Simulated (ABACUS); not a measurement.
## Band-structure run, with input and output: BaBrF (part 1 of 2)

The run: band-structure run of BaBrF (P4/nmm, 6 atoms in the cell). Method and program: Kohn-Sham DFT of a periodic cell, PBEsol, GBRV ultrasoft 1.5 PBEsol, no spin polarisation (ABACUS 3.10.1).

The structure derives from an entry of the Crystallography Open Database. It belongs to a series of runs on one base structure; here: bands on the converged density.

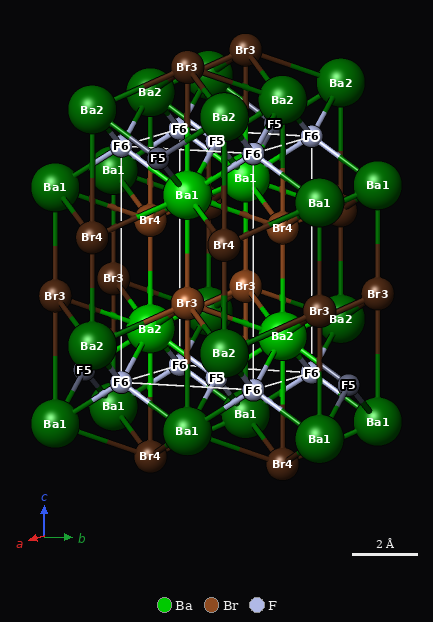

**Figure 1.** The structure as given in the input (ball-and-stick view of the cell of the calculation, seen slightly off an axis; neighbours outside the cell are drawn fainter; atoms are numbered from 1 in the order of the input). An atom can appear more than once, as a periodic image.

Input:
```
INPUT_PARAMETERS
suffix              BaBrF
calculation         nscf
basis_type          pw
pseudo_dir          ./
symmetry            -1
dft_functional      pbesol
ecutwfc             40.0
pseudo_rcut         10
nspin               1
nbands              35
ks_solver           dav
smearing_method     fd
smearing_sigma      0.00367493
scf_thr             1e-08
scf_nmax            100
mixing_type         broyden
mixing_beta         0.7
ecutrho             320.0
init_chg            file
pw_diag_thr         1e-07
out_band            1
kpar                4
```

File STRU:
```
ATOMIC_SPECIES
Ba 137.3270 ba_pbesol_v1.uspp.F.UPF
Br 79.9040 br_pbesol_v1.4.uspp.F.UPF
F 18.9984 f_pbesol_v1.4.uspp.F.UPF

LATTICE_CONSTANT
1.8897261246

LATTICE_VECTORS
4.5080000000 0.0000000000 0.0000000000
0.0000000000 4.5080000000 0.0000000000
0.0000000000 0.0000000000 7.4410000000

ATOMIC_POSITIONS
Direct

Ba
0.0
2
0.0000000000 0.5000000000 0.8089000000 1 1 1
0.5000000000 0.0000000000 0.1911000000 1 1 1

Br
0.0
2
0.0000000000 0.5000000000 0.3503000000 1 1 1
0.5000000000 0.0000000000 0.6497000000 1 1 1

F
0.0
2
0.5000000000 0.5000000000 0.0000000000 1 1 1
0.0000000000 0.0000000000 0.0000000000 1 1 1
```

File KPT:
```
K_POINTS
12
Line
0.00000000 0.00000000 0.00000000 6 // G
0.00000000 0.50000000 0.00000000 6 // X
0.50000000 0.50000000 0.00000000 6 // M
0.00000000 0.00000000 0.00000000 6 // G
0.00000000 0.00000000 0.50000000 6 // Z
0.00000000 0.50000000 0.50000000 6 // R
0.50000000 0.50000000 0.50000000 6 // A
0.00000000 0.00000000 0.50000000 1 // Z
0.00000000 0.50000000 0.00000000 6 // X
0.00000000 0.50000000 0.50000000 1 // R
0.50000000 0.50000000 0.00000000 6 // M
0.50000000 0.50000000 0.50000000 1 // A
```

Machine: 4 threads of AMD EPYC (Zen 5), 32 GiB of memory available, shared host.

Launch command:
```bash
OMP_NUM_THREADS=1 mpirun -np 4 abacus > log
```

What the program printed:
```
ABACUS v3.10.1

               Atomic-orbital Based Ab-initio Computation at UStc

 ------------------------------------------------------------------------------------

 READING GENERAL INFORMATION
                           global_out_dir = OUT.BaBrF/
                           global_in_card = INPUT
                               pseudo_dir = ./
                              orbital_dir =
                                    DSIZE = 4
                                    GSIZE = 1

 READING UNITCELL INFORMATION
                                    ntype = 3
                  lattice constant (Bohr) = 1.88973
              lattice constant (Angstrom) = 1

 READING ATOM TYPE 1
                               atom label = Ba
                      L=0, number of zeta = 1
                      L=1, number of zeta = 1
                      L=2, number of zeta = 1
             number of atom for this type = 2

 READING ATOM TYPE 2
                               atom label = Br
                      L=0, number of zeta = 1
                      L=1, number of zeta = 1
                      L=2, number of zeta = 1
             number of atom for this type = 2

 READING ATOM TYPE 3
                               atom label = F
                      L=0, number of zeta = 1
                      L=1, number of zeta = 1
                      L=2, number of zeta = 1
             number of atom for this type = 2

                        TOTAL ATOM NUMBER = 6
DIRECT COORDINATES
    atom                   x                   y                   z     mag                  vx                  vy                  vz
taud_Ba1            0.0000000000        0.5000000000        0.8089000000  0.0000        0.0000000000        0.0000000000        0.0000000000
taud_Ba2            0.5000000000        0.0000000000        0.1911000000  0.0000        0.0000000000        0.0000000000        0.0000000000
taud_Br1            0.0000000000        0.5000000000        0.3503000000  0.0000        0.0000000000        0.0000000000        0.0000000000
taud_Br2            0.5000000000        0.0000000000        0.6497000000  0.0000        0.0000000000        0.0000000000        0.0000000000
taud_F1            0.5000000000        0.5000000000        0.0000000000  0.0000        0.0000000000        0.0000000000        0.0000000000
taud_F2            0.0000000000        0.0000000000        0.0000000000  0.0000        0.0000000000        0.0000000000        0.0000000000

                          Volume (Bohr^3) = 1020.46
                             Volume (A^3) = 151.216

 Lattice vectors: (Cartesian coordinate: in unit of a_0)
               +4.508                  +0                  +0
                   +0              +4.508                  +0
                   +0                  +0              +7.441
 Reciprocal vectors: (Cartesian coordinate: in unit of 2 pi/a_0)
            +0.221828                  -0                  +0
                   -0           +0.221828                  -0
                   +0                  -0           +0.134391
 The esolver type has been set to : ksdft_pw

                PAO radial cut off (Bohr) = 10

 Read in pseudopotential file is ba_pbesol_v1.uspp.F.UPF
                     pseudopotential type = US
          exchange-correlation functional = PBEsol
                 nonlocal core correction = 1
                        valence electrons = 10
                                     lmax = 3
                           number of zeta = 5
                     number of projectors = 7
                           L of projector = 0
                           L of projector = 0
                           L of projector = 1
                           L of projector = 1
                           L of projector = 2
                           L of projector = 2
                           L of projector = 3
 XC functional updated to : pbesol
          exchange-correlation functional = PBESOL
                PAO radial cut off (Bohr) = 10

 Read in pseudopotential file is br_pbesol_v1.4.uspp.F.UPF
                     pseudopotential type = US
          exchange-correlation functional = PBEsol
                 nonlocal core correction = 1
                        valence electrons = 7
                                     lmax = 2
                           number of zeta = 2
                     number of projectors = 6
                           L of projector = 0
                           L of projector = 0
                           L of projector = 1
                           L of projector = 1
                           L of projector = 2
                           L of projector = 2
 XC functional updated to : pbesol
          exchange-correlation functional = PBESOL
                PAO radial cut off (Bohr) = 10

 Read in pseudopotential file is f_pbesol_v1.4.uspp.F.UPF
                     pseudopotential type = US
          exchange-correlation functional = PBEsol
                 nonlocal core correction = 0
                        valence electrons = 7
                                     lmax = 1
                           number of zeta = 2
                     number of projectors = 4
                           L of projector = 0
                           L of projector = 0
                           L of projector = 1
                           L of projector = 1
 XC functional updated to : pbesol
          exchange-correlation functional = PBESOL
     initial pseudo atomic orbital number = 42

 SETUP THE ELECTRONS NUMBER
            electron number of element Ba = 10
      total electron number of element Ba = 20
            electron number of element Br = 7
      total electron number of element Br = 14
             electron number of element F = 7
       total electron number of element F = 14
            AUTOSET number of electrons:  = 48
                           occupied bands = 24
                                   NBANDS = 35
                                   NLOCAL = 54

%%%%%%%%%%%%%%%%%%%%%%%%%%%%%%%%%%%%%%%%%%%%%%%%%%%%%%%%%%%%%%%%%%%%%%%%%%%%%%%%%%%%%%%%%%%%%%%%%%%%%%%%%%
 Warning: the number of valence electrons in pseudopotential > 2 for Ba: [Xe] 6s2
 Pseudopotentials with additional electrons can yield (more) accurate outcomes, but may be less efficient.
 If you're confident that your chosen pseudopotential is appropriate, you can safely ignore this warning.
%%%%%%%%%%%%%%%%%%%%%%%%%%%%%%%%%%%%%%%%%%%%%%%%%%%%%%%%%%%%%%%%%%%%%%%%%%%%%%%%%%%%%%%%%%%%%%%%%%%%%%%%%%

 SETUP THE PLANE WAVE BASIS
 energy cutoff for charge/potential (unit:Ry) = 160
            fft grid for charge/potential = [ 36, 36, 60 ]
                        fft grid division = [ 1, 1, 1 ]
        big fft grid for charge/potential = [ 50, 50, 81 ]
                                     nbxx = 202500
                                     nrxx = 77760

 SETUP PLANE WAVES FOR CHARGE/POTENTIAL
                    number of plane waves = 34861
                         number of sticks = 933

 PARALLEL PW FOR CHARGE/POTENTIAL
     PROC   COLUMNS(POT)             PW
        1            933          34861
 --------------- sum -------------------
        1            933          34861
                            number of |g| = 2235
                                  max |g| = 14.4684
                                  min |g| = 0

 energy cutoff for dense charge/potential (unit:Ry) = 320
      fft grid for dense charge/potential = [ 50, 50, 81 ]
                                     nrxx = 202500

 SETUP PLANE WAVES FOR dense CHARGE/POTENTIAL
                    number of plane waves = 98749
                         number of sticks = 1861

 PARALLEL PW FOR dense CHARGE/POTENTIAL
     PROC   COLUMNS(POT)             PW
        1           1861          98749
 --------------- sum -------------------
        1           1861          98749
                            number of |g| = 5768
                                  max |g| = 28.942
                                  min |g| = 0

----------- Double Check Mixing Parameters Begin ------------
mixing_type: broyden
mixing_beta: 0.7
mixing_gg0: 1
mixing_gg0_min: 0.1
mixing_ndim: 8
----------- Double Check Mixing Parameters End ------------

 SETUP K-POINTS
                                    nspin = 1
                                   nkstot = 57
K-POINTS DIRECT COORDINATES
 KPOINTS    DIRECT_X    DIRECT_Y    DIRECT_Z  WEIGHT
       1  0.00000000  0.00000000  0.00000000  1.0000
       2  0.00000000  0.08333333  0.00000000  1.0000
       3  0.00000000  0.16666667  0.00000000  1.0000
       4  0.00000000  0.25000000  0.00000000  1.0000
       5  0.00000000  0.33333333  0.00000000  1.0000
       6  0.00000000  0.41666667  0.00000000  1.0000
       7  0.00000000  0.50000000  0.00000000  1.0000
       8  0.08333333  0.50000000  0.00000000  1.0000
       9  0.16666667  0.50000000  0.00000000  1.0000
      10  0.25000000  0.50000000  0.00000000  1.0000
      11  0.33333333  0.50000000  0.00000000  1.0000
      12  0.41666667  0.50000000  0.00000000  1.0000
      13  0.50000000  0.50000000  0.00000000  1.0000
      14  0.41666667  0.41666667  0.00000000  1.0000
      15  0.33333333  0.33333333  0.00000000  1.0000
      16  0.25000000  0.25000000  0.00000000  1.0000
      17  0.16666667  0.16666667  0.00000000  1.0000
      18  0.08333333  0.08333333  0.00000000  1.0000
      19  0.00000000  0.00000000  0.00000000  1.0000
      20  0.00000000  0.00000000  0.08333333  1.0000
      21  0.00000000  0.00000000  0.16666667  1.0000
      22  0.00000000  0.00000000  0.25000000  1.0000
      23  0.00000000  0.00000000  0.33333333  1.0000
      24  0.00000000  0.00000000  0.41666667  1.0000
      25  0.00000000  0.00000000  0.50000000  1.0000
      26  0.00000000  0.08333333  0.50000000  1.0000
      27  0.00000000  0.16666667  0.50000000  1.0000
      28  0.00000000  0.25000000  0.50000000  1.0000
      29  0.00000000  0.33333333  0.50000000  1.0000
      30  0.00000000  0.41666667  0.50000000  1.0000
[... 27 further k points ...]

           k-point number in this process = 15
       minimum distributed K point number = 14

[... K-POINTS CARTESIAN COORDINATES: 15 rows ...]

[... K-POINTS DIRECT COORDINATES: 15 rows ...]

 SETUP PLANE WAVES FOR WAVE FUNCTIONS
     energy cutoff for wavefunc (unit:Ry) = 40
              fft grid for wave functions = [ 36, 36, 60 ]
                    number of plane waves = 5507
                         number of sticks = 277

 PARALLEL PW FOR WAVE FUNCTIONS
     PROC   COLUMNS(POT)             PW
        1            277           5507
 --------------- sum -------------------
        1            277           5507

 SETUP NONLOCAL PSEUDOPOTENTIALS IN PLANE WAVE BASIS
 Ba non-local projectors:
 projector 1 L=0
 projector 2 L=0
 projector 3 L=1
 projector 4 L=1
 projector 5 L=2
 projector 6 L=2
 projector 7 L=3
 Br non-local projectors:
 projector 1 L=0
 projector 2 L=0
 projector 3 L=1
 projector 4 L=1
 projector 5 L=2
 projector 6 L=2
 F non-local projectors:
 projector 1 L=0
 projector 2 L=0
 projector 3 L=1
 projector 4 L=1
      TOTAL NUMBER OF NONLOCAL PROJECTORS = 102

 Init Non-Local PseudoPotential table :
 Init Non-Local-Pseudopotential done.

                                     npwx = 4389

 Make real space PAO into reciprocal space.
       max mesh points in Pseudopotential = 729
     dq(describe PAO in reciprocal space) = 0.01
                                    max q = 763

 number of pseudo atomic orbitals for Ba is 5
WARNING: norm of atomic wavefunction # 3 of atomic type Ba is 0.998115, renormalized
WARNING: norm of atomic wavefunction # 4 of atomic type Ba is 0.99654, renormalized
WARNING: norm of atomic wavefunction # 5 of atomic type Ba is 0.963731, renormalized

 number of pseudo atomic orbitals for Br is 2
WARNING: norm of atomic wavefunction # 2 of atomic type Br is 0.999998, renormalized

 number of pseudo atomic orbitals for F is 2
```

Cost: the ABACUS run behind this (6 atoms in its input, one SCF iteration) needed 35 s on 4 MPI ranks of AMD EPYC 9R45 (Zen 5). The machine was shared, so the time is rough.
